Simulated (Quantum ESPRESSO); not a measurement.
# Sn₂Ir: crystal structure

Sn₂Ir in the cubic space group Fm3̄m; a = 6.275 Å. The picture shows the structure after relaxing cell and atoms with LDA in Quantum ESPRESSO.

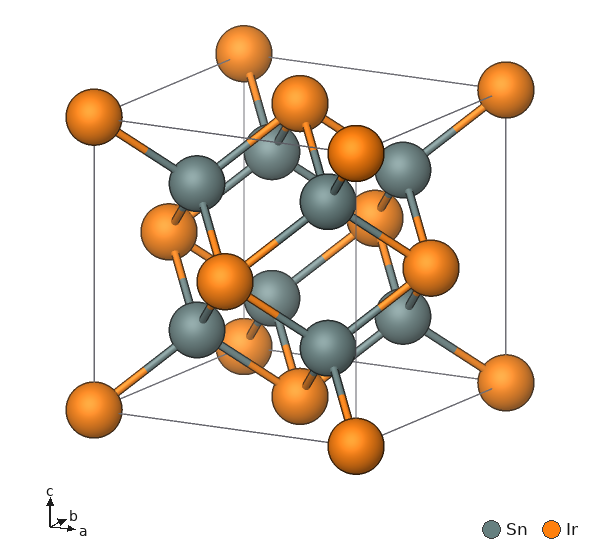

An atom on a face belongs half to this cell, one on an edge a quarter and one at a corner an eighth, since the neighbouring cells share it. That gives:

| element | place | drawn | share of each | atoms |
| --- | --- | --- | --- | --- |
| Sn | inside | 8 | 1 | 8 |
| Ir | at a corner | 8 | 1/8 | 1 |
| Ir | on a face | 6 | 1/2 | 3 |

So the cell holds 8 Sn and 4 Ir, which is four formula units of Sn₂Ir.

Its volume is 247.02 Å³ and the atoms in it weigh 1718.55 u, so the density is 1718.55 × 1.6605 / 247.02 = 11.55 g/cm³.

Run time: 68 s on 4 MPI ranks of Arm Neoverse V1, shared host (Quantum ESPRESSO's pw.x, cell relaxation, LDA, Sn2Ir, 3 atoms, k-mesh 8×8×8, cutoff 612.3 eV).

[This study's Quantum ESPRESSO runs used version 7.5.]
